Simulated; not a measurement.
## Molecular dynamics, with input and output: BH₂O₂F₃ (part 1 of 4)

- system: BH₂O₂F₃
- method: RKS PBE0-D4/def2-SVP

Figures and captions count atoms from 1; the log counts them from 0 in places.

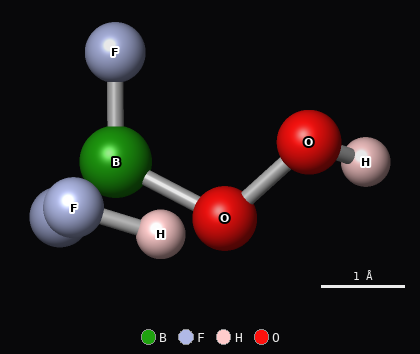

**Figure 1.** The starting structure (ball-and-stick view, seen at a tilt). Bond lengths as drawn: B–F 1.32 to 1.33 Å, B–O 1.52 Å, F–H 1.11 Å, H–O 0.97 Å and O–O 1.42 Å.

Results in brief

```tsv
quantity	value
outcome	finished
mean temperature over the second half	737 K
trajectory	80 steps, 40 fs
ensemble	nvt_nose_hoover
temperature in the input	200 K
time step	0.5 fs
potential energy (last step)	−12932.5443 eV
mean-field energy (last step)	−12932.4486 eV
dispersion energy (last step)	−0.0957 eV
SCF solution under orbital rotations (last step)	stable
largest force (length of the vector) (last step)	4.667 eV/Å
dipole moment (last step)	3.42 D
hardware	4 threads of Intel Xeon @ 2.50GHz, 180 GiB of memory available, shared host
wall time	3.1 min (CPU time 11 min)
peak memory	0.43 GiB
```

Notes

So short a trajectory is not equilibrated. The mean temperature stays far from the 200 K of the thermostat over the second half: the run isn't equilibrated.

The input
```yaml
crystal:
  periodic: [false, false, false]
  atoms:
    - {symbol: B, position_ang: [-0.732615, -0.179782, -0.402797]}
    - {symbol: F, position_ang: [0.301542, -0.156003, -1.680395]}
    - {symbol: F, position_ang: [-0.919975, -1.427130, -0.015295]}
    - {symbol: F, position_ang: [-1.767454, 0.584383, -0.726302]}
    - {symbol: H, position_ang: [0.810556, 0.372242, -0.850829]}
    - {symbol: O, position_ang: [0.341623, 0.615737, 0.326715]}
    - {symbol: O, position_ang: [1.052590, -0.169003, 1.275794]}
    - {symbol: H, position_ang: [0.913733, 0.359556, 2.072908]}
basis:
  gaussian: {orbitals: def2-SVP}
hamiltonian: {xc: pbe0, dispersion: d4}
md: {n_steps: 80, timestep: 0.5, temperature: 200, ensemble: nvt_nose_hoover, seed: 983, initial_velocities: maxwell_boltzmann}
```

Run as:
```bash
dft run in.yaml --threads 4 --pin off --events-out ev --progress --plain --max-ram 9574MiB
```

Log
```
Functional definition: PBE0
  name "PBE0"
  cite "Adamo & Barone, J. Chem. Phys. 110, 6158 (1999) doi:10.1063/1.478522"
  cite "Perdew, Burke & Ernzerhof, Phys. Rev. Lett. 77, 3865 (1996) doi:10.1103/PhysRevLett.77.3865"
  parent pbe
  parameter a = 0.25
  parameter kappa = 0.804
  parameter beta = 0.06672455060314922
  exchange = (1 - a)*pbe_x(kappa = kappa, mu = beta*pi^2/3) + a*exact_x
  correlation = pbe_c(beta = beta)
984 factors; integrals over basis functions are off by at most 4.6e-4 eV
mean field evaluation 1: about -12928.6918 eV, gradient 4.6e1 eV
mean field evaluation 2: about -12927.5564 eV, gradient 5.4e1 eV
mean field evaluation 4: about -12931.8283 eV, gradient 2.8e0 eV
mean field evaluation 8: about -12931.9120 eV, gradient 2.3e-1 eV
mean field evaluation 16: about -12931.9121 eV, gradient 1.7e-5 eV
mean field -12931.91213525 eV, -475.2390054054 hartree, gradient 1.6e-5 eV, S^2 0.000000; 0 other end points of the search recorded, 0 dependent functions left out
the calculation of the forces begins
reference -12931.91215538 eV, -475.2390061453 hartree; 25, 25 occupied and 69, 69 virtual orbitals, 984 factors
md step     0: t =     0.00 fs  T =   200.0 K  F+E_penalty+E_count = -12932.00843390 eV  E_kin = 0.155112 eV  conserved = -12931.85332190 eV  (28 SCF iters)
these checks for a lower state are left out or cut short: starts, cluster_reference, orbital_swaps, neighbouring_geometries, increment
984 factors; integrals over basis functions are off by at most 4.6e-4 eV
mean field -12931.91215285 eV, -475.2390060523 hartree, gradient 1.3e-5 eV, S^2 0.000000; 0 other end points of the search recorded, 0 dependent functions left out
the calculation of the forces begins
reference -12931.91217299 eV, -475.2390067924 hartree; 25, 25 occupied and 69, 69 virtual orbitals, 984 factors
md step     1: t =     0.50 fs  T =   200.0 K  F+E_penalty+E_count = -12932.00844711 eV  E_kin = 0.155120 eV  conserved = -12931.85332675 eV  (33 SCF iters)
[... from here on the SCF iterations and repeated set-up lines of each step are left out, up to the last step ...]
md step     2: t =     1.00 fs  T =   198.4 K  F+E_penalty+E_count = -12932.00718237 eV  E_kin = 0.153858 eV  conserved = -12931.85332409 eV  (32 SCF iters)
md step     3: t =     1.50 fs  T =   195.2 K  F+E_penalty+E_count = -12932.00469356 eV  E_kin = 0.151381 eV  conserved = -12931.85331299 eV  (33 SCF iters)
md step     4: t =     2.00 fs  T =   190.7 K  F+E_penalty+E_count = -12932.00116648 eV  E_kin = 0.147871 eV  conserved = -12931.85329541 eV  (33 SCF iters)
md step     5: t =     2.50 fs  T =   185.2 K  F+E_penalty+E_count = -12931.99688970 eV  E_kin = 0.143616 eV  conserved = -12931.85327490 eV  (32 SCF iters)
md step     6: t =     3.00 fs  T =   179.2 K  F+E_penalty+E_count = -12931.99219547 eV  E_kin = 0.138942 eV  conserved = -12931.85325564 eV  (33 SCF iters)
md step     7: t =     3.50 fs  T =   173.0 K  F+E_penalty+E_count = -12931.98739279 eV  E_kin = 0.134156 eV  conserved = -12931.85324082 eV  (33 SCF iters)
md step     8: t =     4.00 fs  T =   167.0 K  F+E_penalty+E_count = -12931.98271799 eV  E_kin = 0.129493 eV  conserved = -12931.85323159 eV  (25 SCF iters)
md step     9: t =     4.50 fs  T =   161.3 K  F+E_penalty+E_count = -12931.97831896 eV  E_kin = 0.125102 eV  conserved = -12931.85322660 eV  (25 SCF iters)
md step    10: t =     5.00 fs  T =   156.1 K  F+E_penalty+E_count = -12931.97427552 eV  E_kin = 0.121067 eV  conserved = -12931.85322315 eV  (25 SCF iters)
md step    11: t =     5.50 fs  T =   151.4 K  F+E_penalty+E_count = -12931.97064169 eV  E_kin = 0.117444 eV  conserved = -12931.85321860 eV  (25 SCF iters)
md step    12: t =     6.00 fs  T =   147.4 K  F+E_penalty+E_count = -12931.96748663 eV  E_kin = 0.114302 eV  conserved = -12931.85321197 eV  (25 SCF iters)
md step    13: t =     6.50 fs  T =   144.1 K  F+E_penalty+E_count = -12931.96490992 eV  E_kin = 0.111741 eV  conserved = -12931.85320478 eV  (25 SCF iters)
md step    14: t =     7.00 fs  T =   141.7 K  F+E_penalty+E_count = -12931.96301796 eV  E_kin = 0.109863 eV  conserved = -12931.85320060 eV  (25 SCF iters)
md step    15: t =     7.50 fs  T =   140.2 K  F+E_penalty+E_count = -12931.96186975 eV  E_kin = 0.108723 eV  conserved = -12931.85320330 eV  (25 SCF iters)
md step    16: t =     8.00 fs  T =   139.6 K  F+E_penalty+E_count = -12931.96141925 eV  E_kin = 0.108274 eV  conserved = -12931.85321457 eV  (33 SCF iters)
md step    17: t =     8.50 fs  T =   139.7 K  F+E_penalty+E_count = -12931.96148971 eV  E_kin = 0.108341 eV  conserved = -12931.85323285 eV  (33 SCF iters)
md step    18: t =     9.00 fs  T =   140.1 K  F+E_penalty+E_count = -12931.96179955 eV  E_kin = 0.108646 eV  conserved = -12931.85325354 eV  (33 SCF iters)
md step    19: t =     9.50 fs  T =   140.4 K  F+E_penalty+E_count = -12931.96203391 eV  E_kin = 0.108881 eV  conserved = -12931.85327104 eV  (29 SCF iters)
md step    20: t =    10.00 fs  T =   140.3 K  F+E_penalty+E_count = -12931.96193046 eV  E_kin = 0.108786 eV  conserved = -12931.85328127 eV  (33 SCF iters)
md step    21: t =    10.50 fs  T =   139.5 K  F+E_penalty+E_count = -12931.96134197 eV  E_kin = 0.108217 eV  conserved = -12931.85328298 eV  (32 SCF iters)
md step    22: t =    11.00 fs  T =   138.2 K  F+E_penalty+E_count = -12931.96025251 eV  E_kin = 0.107154 eV  conserved = -12931.85327840 eV  (32 SCF iters)
md step    23: t =    11.50 fs  T =   136.3 K  F+E_penalty+E_count = -12931.95874500 eV  E_kin = 0.105678 eV  conserved = -12931.85327104 eV  (33 SCF iters)
md step    24: t =    12.00 fs  T =   134.0 K  F+E_penalty+E_count = -12931.95694325 eV  E_kin = 0.103908 eV  conserved = -12931.85326440 eV  (33 SCF iters)
md step    25: t =    12.50 fs  T =   131.5 K  F+E_penalty+E_count = -12931.95495582 eV  E_kin = 0.101951 eV  conserved = -12931.85326027 eV  (33 SCF iters)
md step    26: t =    13.00 fs  T =   128.8 K  F+E_penalty+E_count = -12931.95284752 eV  E_kin = 0.099873 eV  conserved = -12931.85325794 eV  (33 SCF iters)
md step    27: t =    13.50 fs  T =   126.0 K  F+E_penalty+E_count = -12931.95065090 eV  E_kin = 0.097708 eV  conserved = -12931.85325453 eV  (33 SCF iters)
md step    28: t =    14.00 fs  T =   123.1 K  F+E_penalty+E_count = -12931.94841267 eV  E_kin = 0.095509 eV  conserved = -12931.85324625 eV  (33 SCF iters)
md step    29: t =    14.50 fs  T =   120.4 K  F+E_penalty+E_count = -12931.94625411 eV  E_kin = 0.093397 eV  conserved = -12931.85323030 eV  (33 SCF iters)
md step    30: t =    15.00 fs  T =   118.1 K  F+E_penalty+E_count = -12931.94441591 eV  E_kin = 0.091615 eV  conserved = -12931.85320651 eV  (33 SCF iters)
md step    31: t =    15.50 fs  T =   116.7 K  F+E_penalty+E_count = -12931.94326140 eV  E_kin = 0.090523 eV  conserved = -12931.85317814 eV  (33 SCF iters)
md step    32: t =    16.00 fs  T =   116.8 K  F+E_penalty+E_count = -12931.94322833 eV  E_kin = 0.090553 eV  conserved = -12931.85315049 eV  (33 SCF iters)
md step    33: t =    16.50 fs  T =   118.8 K  F+E_penalty+E_count = -12931.94474700 eV  E_kin = 0.092131 eV  conserved = -12931.85312868 eV  (32 SCF iters)
md step    34: t =    17.00 fs  T =   123.3 K  F+E_penalty+E_count = -12931.94816194 eV  E_kin = 0.095600 eV  conserved = -12931.85311564 eV  (32 SCF iters)
md step    35: t =    17.50 fs  T =   130.5 K  F+E_penalty+E_count = -12931.95369239 eV  E_kin = 0.101182 eV  conserved = -12931.85310833 eV  (31 SCF iters)
md step    36: t =    18.00 fs  T =   140.5 K  F+E_penalty+E_count = -12931.96146086 eV  E_kin = 0.109004 eV  conserved = -12931.85310438 eV  (31 SCF iters)
md step    37: t =    18.50 fs  T =   153.6 K  F+E_penalty+E_count = -12931.97155365 eV  E_kin = 0.119159 eV  conserved = -12931.85309752 eV  (29 SCF iters)
md step    38: t =    19.00 fs  T =   169.9 K  F+E_penalty+E_count = -12931.98410104 eV  E_kin = 0.131780 eV  conserved = -12931.85308591 eV  (31 SCF iters)
md step    39: t =    19.50 fs  T =   189.6 K  F+E_penalty+E_count = -12931.99931573 eV  E_kin = 0.147080 eV  conserved = -12931.85307109 eV  (31 SCF iters)
md step    40: t =    20.00 fs  T =   213.2 K  F+E_penalty+E_count = -12932.01747651 eV  E_kin = 0.165333 eV  conserved = -12931.85305889 eV  (32 SCF iters)
md step    41: t =    20.50 fs  T =   240.9 K  F+E_penalty+E_count = -12932.03884954 eV  E_kin = 0.186795 eV  conserved = -12931.85305841 eV  (32 SCF iters)
md step    42: t =    21.00 fs  T =   272.8 K  F+E_penalty+E_count = -12932.06356066 eV  E_kin = 0.211582 eV  conserved = -12931.85308172 eV  (32 SCF iters)
md step    43: t =    21.50 fs  T =   308.8 K  F+E_penalty+E_count = -12932.09143355 eV  E_kin = 0.239502 eV  conserved = -12931.85314218 eV  (32 SCF iters)
md step    44: t =    22.00 fs  T =   348.0 K  F+E_penalty+E_count = -12932.12181884 eV  E_kin = 0.269893 eV  conserved = -12931.85325151 eV  (32 SCF iters)
md step    45: t =    22.50 fs  T =   388.7 K  F+E_penalty+E_count = -12932.15346207 eV  E_kin = 0.301494 eV  conserved = -12931.85341225 eV  (32 SCF iters, 3 dispersion substeps)
md step    46: t =    23.00 fs  T =   428.7 K  F+E_penalty+E_count = -12932.18452205 eV  E_kin = 0.332479 eV  conserved = -12931.85360309 eV  (32 SCF iters, 3 dispersion substeps)
md step    47: t =    23.50 fs  T =   465.3 K  F+E_penalty+E_count = -12932.21293858 eV  E_kin = 0.360845 eV  conserved = -12931.85376165 eV  (32 SCF iters, 3 dispersion substeps)
md step    48: t =    24.00 fs  T =   496.8 K  F+E_penalty+E_count = -12932.23736180 eV  E_kin = 0.385336 eV  conserved = -12931.85378467 eV  (31 SCF iters, 3 dispersion substeps)
md step    49: t =    24.50 fs  T =   524.5 K  F+E_penalty+E_count = -12932.25856757 eV  E_kin = 0.406813 eV  conserved = -12931.85358132 eV  (31 SCF iters, 3 dispersion substeps)
md step    50: t =    25.00 fs  T =   553.4 K  F+E_penalty+E_count = -12932.28053148 eV  E_kin = 0.429208 eV  conserved = -12931.85318794 eV  (31 SCF iters, 3 dispersion substeps)
md step    51: t =    25.50 fs  T =   591.3 K  F+E_penalty+E_count = -12932.30958406 eV  E_kin = 0.458601 eV  conserved = -12931.85284794 eV  (31 SCF iters, 3 dispersion substeps)
md step    52: t =    26.00 fs  T =   644.3 K  F+E_penalty+E_count = -12932.35075559 eV  E_kin = 0.499688 eV  conserved = -12931.85288591 eV  (31 SCF iters, 3 dispersion substeps)
md step    53: t =    26.50 fs  T =   711.2 K  F+E_penalty+E_count = -12932.40326210 eV  E_kin = 0.551565 eV  conserved = -12931.85340548 eV  (31 SCF iters, 3 dispersion substeps)
md step    54: t =    27.00 fs  T =   782.2 K  F+E_penalty+E_count = -12932.45927955 eV  E_kin = 0.606648 eV  conserved = -12931.85414398 eV  (31 SCF iters, 3 dispersion substeps)
md step    55: t =    27.50 fs  T =   843.8 K  F+E_penalty+E_count = -12932.50787342 eV  E_kin = 0.654396 eV  conserved = -12931.85468551 eV  (31 SCF iters, 3 dispersion substeps)
md step    56: t =    28.00 fs  T =   885.9 K  F+E_penalty+E_count = -12932.54108311 eV  E_kin = 0.687074 eV  conserved = -12931.85478452 eV  (29 SCF iters, 3 dispersion substeps)
md step    57: t =    28.50 fs  T =   906.8 K  F+E_penalty+E_count = -12932.55758934 eV  E_kin = 0.703316 eV  conserved = -12931.85448202 eV  (31 SCF iters, 3 dispersion substeps)
md step    58: t =    29.00 fs  T =   912.6 K  F+E_penalty+E_count = -12932.56224175 eV  E_kin = 0.707765 eV  conserved = -12931.85398511 eV  (31 SCF iters, 3 dispersion substeps)
md step    59: t =    29.50 fs  T =   913.1 K  F+E_penalty+E_count = -12932.56302208 eV  E_kin = 0.708194 eV  conserved = -12931.85350662 eV  (31 SCF iters, 3 dispersion substeps)
md step    60: t =    30.00 fs  T =   918.4 K  F+E_penalty+E_count = -12932.56773066 eV  E_kin = 0.712254 eV  conserved = -12931.85319402 eV  (31 SCF iters, 3 dispersion substeps)
md step    61: t =    30.50 fs  T =   934.9 K  F+E_penalty+E_count = -12932.58157169 eV  E_kin = 0.725056 eV  conserved = -12931.85312977 eV  (31 SCF iters, 3 dispersion substeps)
md step    62: t =    31.00 fs  T =   964.2 K  F+E_penalty+E_count = -12932.60577810 eV  E_kin = 0.747779 eV  conserved = -12931.85334496 eV  (31 SCF iters, 3 dispersion substeps)
md step    63: t =    31.50 fs  T =  1002.1 K  F+E_penalty+E_count = -12932.63709889 eV  E_kin = 0.777159 eV  conserved = -12931.85382511 eV  (31 SCF iters, 3 dispersion substeps)
md step    64: t =    32.00 fs  T =  1039.0 K  F+E_penalty+E_count = -12932.66810535 eV  E_kin = 0.805823 eV  conserved = -12931.85448912 eV  (31 SCF iters, 3 dispersion substeps)
md step    65: t =    32.50 fs  T =  1062.2 K  F+E_penalty+E_count = -12932.68864144 eV  E_kin = 0.823801 eV  conserved = -12931.85514728 eV  (31 SCF iters, 3 dispersion substeps)
md step    66: t =    33.00 fs  T =  1059.5 K  F+E_penalty+E_count = -12932.68898346 eV  E_kin = 0.821711 eV  conserved = -12931.85548106 eV  (31 SCF iters, 3 dispersion substeps)
md step    67: t =    33.50 fs  T =  1025.8 K  F+E_penalty+E_count = -12932.66476607 eV  E_kin = 0.795577 eV  conserved = -12931.85515964 eV  (31 SCF iters, 3 dispersion substeps)
md step    68: t =    34.00 fs  T =   968.6 K  F+E_penalty+E_count = -12932.62170190 eV  E_kin = 0.751221 eV  conserved = -12931.85414943 eV  (31 SCF iters, 3 dispersion substeps)
md step    69: t =    34.50 fs  T =   907.6 K  F+E_penalty+E_count = -12932.57551731 eV  E_kin = 0.703881 eV  conserved = -12931.85299527 eV  (31 SCF iters, 3 dispersion substeps)
md step    70: t =    35.00 fs  T =   864.0 K  F+E_penalty+E_count = -12932.54358574 eV  E_kin = 0.670100 eV  conserved = -12931.85253941 eV  (31 SCF iters, 3 dispersion substeps)
md step    71: t =    35.50 fs  T =   846.4 K  F+E_penalty+E_count = -12932.53281409 eV  E_kin = 0.656435 eV  conserved = -12931.85309219 eV  (31 SCF iters, 3 dispersion substeps)
md step    72: t =    36.00 fs  T =   845.2 K  F+E_penalty+E_count = -12932.53530083 eV  E_kin = 0.655506 eV  conserved = -12931.85408254 eV  (31 SCF iters, 3 dispersion substeps)
md step    73: t =    36.50 fs  T =   842.6 K  F+E_penalty+E_count = -12932.53643331 eV  E_kin = 0.653488 eV  conserved = -12931.85470499 eV  (31 SCF iters, 3 dispersion substeps)
md step    74: t =    37.00 fs  T =   826.7 K  F+E_penalty+E_count = -12932.52664149 eV  E_kin = 0.641155 eV  conserved = -12931.85463808 eV  (31 SCF iters, 3 dispersion substeps)
md step    75: t =    37.50 fs  T =   798.1 K  F+E_penalty+E_count = -12932.50657093 eV  E_kin = 0.619003 eV  conserved = -12931.85407853 eV  (29 SCF iters, 3 dispersion substeps)
md step    76: t =    38.00 fs  T =   767.3 K  F+E_penalty+E_count = -12932.48457517 eV  E_kin = 0.595058 eV  conserved = -12931.85339091 eV  (31 SCF iters, 3 dispersion substeps)
md step    77: t =    38.50 fs  T =   747.4 K  F+E_penalty+E_count = -12932.47128971 eV  E_kin = 0.579668 eV  conserved = -12931.85285588 eV  (32 SCF iters, 3 dispersion substeps)
md step    78: t =    39.00 fs  T =   749.3 K  F+E_penalty+E_count = -12932.47516260 eV  E_kin = 0.581091 eV  conserved = -12931.85261529 eV  (31 SCF iters, 3 dispersion substeps)
md step    79: t =    39.50 fs  T =   777.5 K  F+E_penalty+E_count = -12932.50003325 eV  E_kin = 0.603034 eV  conserved = -12931.85271215 eV  (31 SCF iters, 3 dispersion substeps)
these checks for a lower state are left out or cut short: starts, cluster_reference, orbital_swaps, neighbouring_geometries, increment
984 factors; integrals over basis functions are off by at most 7.0e-4 eV
mean field evaluation 640: about -12932.4486 eV, gradient 1.3e-5 eV
mean field -12932.44858005 eV, -475.2587193884 hartree, gradient 1.3e-5 eV, S^2 0.000000; 0 other end points of the search recorded, 0 dependent functions left out
the calculation of the forces begins
reference -12932.44860105 eV, -475.2587201602 hartree; 25, 25 occupied and 69, 69 virtual orbitals, 984 factors
984 factors; integrals over basis functions are off by at most 7.0e-4 eV
mean field -12932.44858005 eV, -475.2587193884 hartree, gradient 1.3e-5 eV, S^2 0.000000; 1 other end points of the search recorded, 0 dependent functions left out
the calculation of the forces begins
reference -12932.44860105 eV, -475.2587201602 hartree; 25, 25 occupied and 69, 69 virtual orbitals, 984 factors
md step    80: t =    40.00 fs  T =   830.1 K  F+E_penalty+E_count = -12932.54432529 eV  E_kin = 0.643830 eV  conserved = -12931.85313355 eV  (27 SCF iters, 3 dispersion substeps)
```

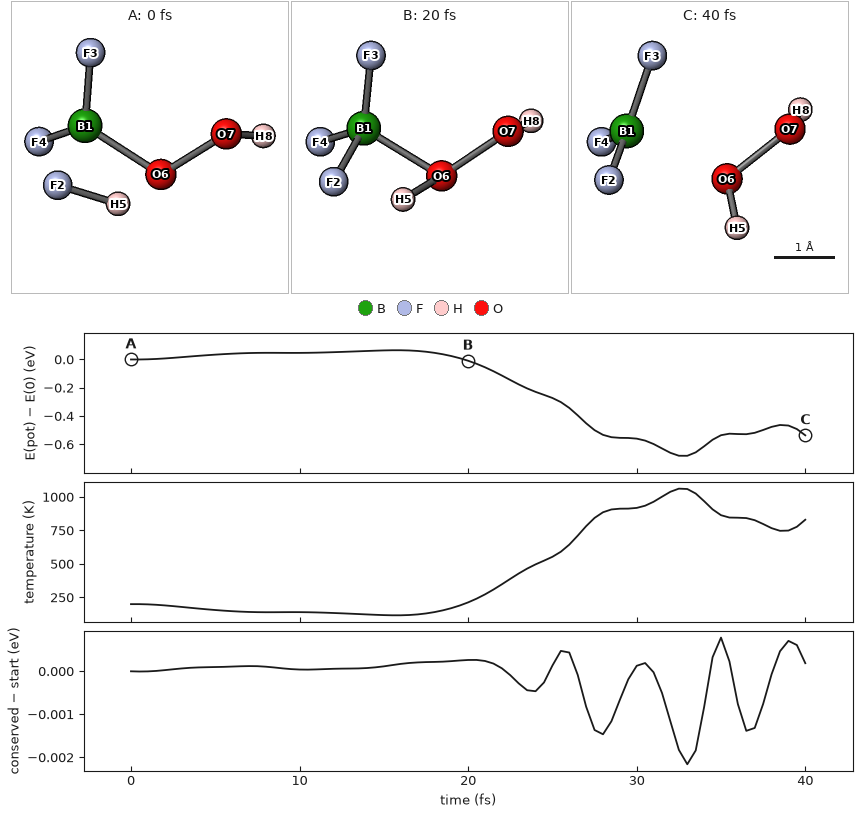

**Figure 2.** Frames of the molecular dynamics (ball-and-stick, seen at a tilt) above the curves, on which the letters mark them. The trajectory kept here has 81 frames over 40 fs. The temperature starts at 200 K, ranges from 117 to 1062 K and averages 737 K over the second half. The potential energy ends 0.536 eV below its first value. The conserved quantity stays within 0.0029 eV. After an unweighted best fit of the last frame on the first, the root-mean-square displacement is 0.42 Å, and H5 has moved furthest (0.83 Å).
